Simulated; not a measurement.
CuN₂H₄: single-point calculation

The run: single-point calculation of CuN₂H₄ (Cu(NH2)2), multiplicity 2. Method and program: UHF/6-31G.

The geometry comes from this level: r2SCAN-D4/def2-TZVP.

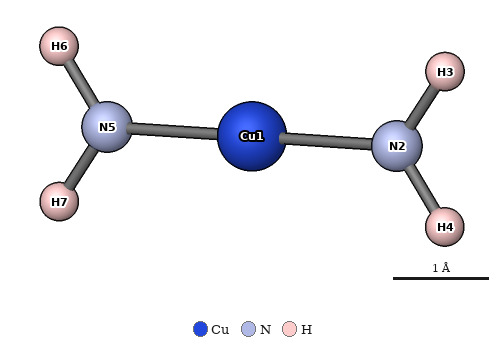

Figure 1. The input geometry (ball-and-stick view, seen at a tilt; atoms are numbered from 1 in the order of the input). Sticks mark near contacts.

**Key numbers**

| quantity | value |
| --- | --- |
| outcome | converged |
| total energy | −47616.3490 eV |
| ⟨S²⟩ | 0.753 |
| SCF solution under orbital rotations | stable |
| HOMO (either spin) | −9.56 eV |
| LUMO (either spin) | 2.63 eV |
| hardware | 4 threads of Intel Xeon, 15 GiB of memory available, shared host |
| peak memory | 0.13 GiB |

**Input**
```yaml
crystal:
  periodic: [false, false, false]
  atoms:
    - {symbol: Cu, position_ang: [0.001729, 0.000652, 0.000004]}
    - {symbol: N, position_ang: [0.004788, -0.022554, 1.772077]}
    - {symbol: H, position_ang: [0.639381, 0.494153, 2.366159]}
    - {symbol: H, position_ang: [-0.629023, -0.554449, 2.353512]}
    - {symbol: N, position_ang: [-0.004049, 0.022591, -1.772076]}
    - {symbol: H, position_ang: [0.627693, 0.554241, -2.355912]}
    - {symbol: H, position_ang: [-0.640520, -0.494623, -2.363754]}
basis:
  gaussian: {orbitals: 6-31G}
magnetization: {spin_polarized: true, initial_magnetization: 1}
hamiltonian: {xc: hf}
scf: {omitted_lower_state_checks: [starts]}
output: {orbitals: {seedname: orbitals}}
```

Launch command:
```bash
dft run in.yaml --threads 4 --pin off --events-out ev --progress --plain --max-ram 3916MiB
```

**Log**
```
Functional definition: HF
  name "HF"
  cite "Fock, Z. Phys. 61, 126 (1930) doi:10.1007/BF01340294"
  parent pbe
  exchange = exact_x
  correlation = 0
these checks for a lower state are left out or cut short: starts
681 factors; integrals over basis functions are off by at most 2.3e-4 eV
mean field evaluation 1: about -47608.4087 eV, gradient 3.8e1 eV
mean field evaluation 2: about -47608.4164 eV, gradient 3.8e1 eV
mean field evaluation 4: about -47614.0192 eV, gradient 6.1e0 eV
mean field evaluation 8: about -47614.1316 eV, gradient 5.2e0 eV
mean field evaluation 16: about -47616.3490 eV, gradient 2.1e-5 eV
mean field -47616.34901093 eV, -1749.8685506309 hartree, gradient 3.1e-6 eV, S^2 0.753230; 0 other end points of the search recorded, 0 dependent functions left out
reference -47616.34901093 eV, -1749.8685506309 hartree; 24, 23 occupied and 31, 32 virtual orbitals, 681 factors
Total energy: -47616.34901093 eV, -1749.8685506309 hartree
Checks for a lower state left out: starts
```

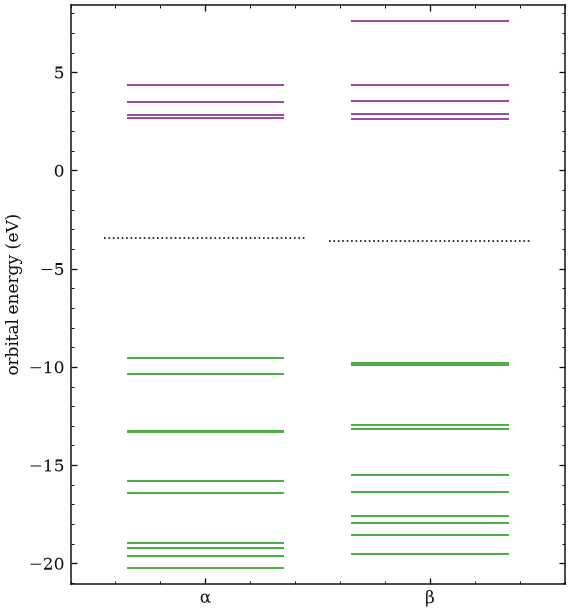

Figure 2. Orbital energies near the frontier for α and β spins; the dotted line parts filled from empty levels, and levels within 0.02 eV of each other stand side by side. α: highest filled −9.56 eV, lowest empty 2.65 eV, 12.21 eV apart; β: highest filled −9.82 eV, lowest empty 2.63 eV, 12.45 eV apart.

Run time: the run behind this (7 atoms in its input) needed 0.25 s of wall time on 4 threads of Intel Xeon 6975P-C. The machine was shared, so the time is rough. The program was a development build.
